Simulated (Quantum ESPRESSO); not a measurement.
# X-ray absorption near the B K edge of Be₂B

Be₂B, cubic, space group Fm3̄m (No. 225); a = 4.670 Å. The nearest neighbours of the B atom in question are eight Be at 2.02 Å. Quantum ESPRESSO's XSpectra gave the spectrum, with LDA and dipole transitions into the empty bands. One of the 18 atoms of the repeated cell carries a core hole, and the excited electron sits in the lowest empty state. The lines are broadened by a Lorentzian of 0.4 eV half width that widens to 1.75 eV at 25 eV.

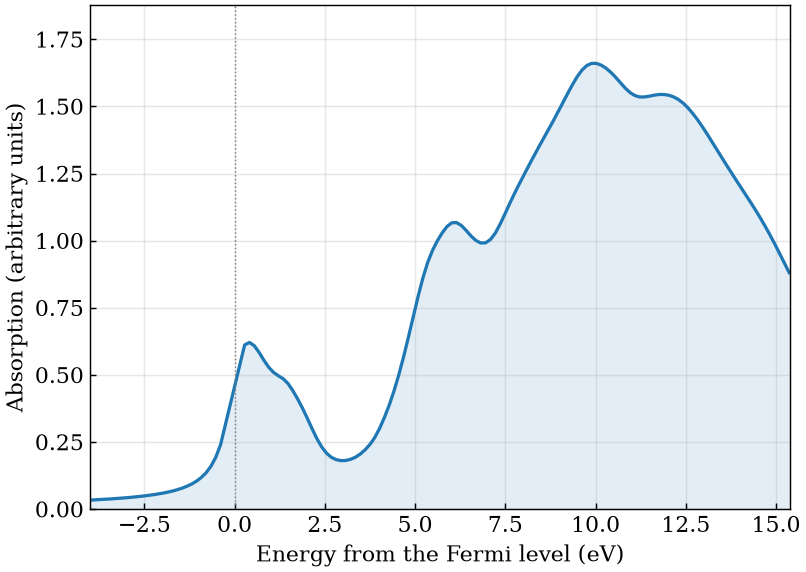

The curve maps the empty p states around the B atom, as the electron comes from a 1s level. The strongest maximum lies 10.0 eV above the Fermi level; further maxima stand at 0.4 eV and 6.1 eV (37 % and 64 % of its height). Half of the greatest height is reached at 5.2 eV. With holes 5.7 Å apart the shape may not be converged with the size of the cell.

Values given without a source come from calculations.

Measured cost of the runs behind these results (LDA, Be2B, cutoff 57 Ry), all on 4 MPI ranks of Arm Neoverse V2, shared host:

| program | run | atoms | k-mesh | core hole | wall time |
| --- | --- | --- | --- | --- | --- |
| Quantum ESPRESSO's pw.x | SCF | 3 | 10×10×10 | – | 2.8 s |
| Quantum ESPRESSO's pw.x | SCF | 18 | 5×5×5 | XCH | 92 s |
| Quantum ESPRESSO's xspectra.x | absorption spectrum | 18 | 6×6×6 | XCH | 6.2 min |

Each time is that of one step. Some steps read the files of earlier runs, which need not all be listed here.

[This study's Quantum ESPRESSO runs used version 7.5.]
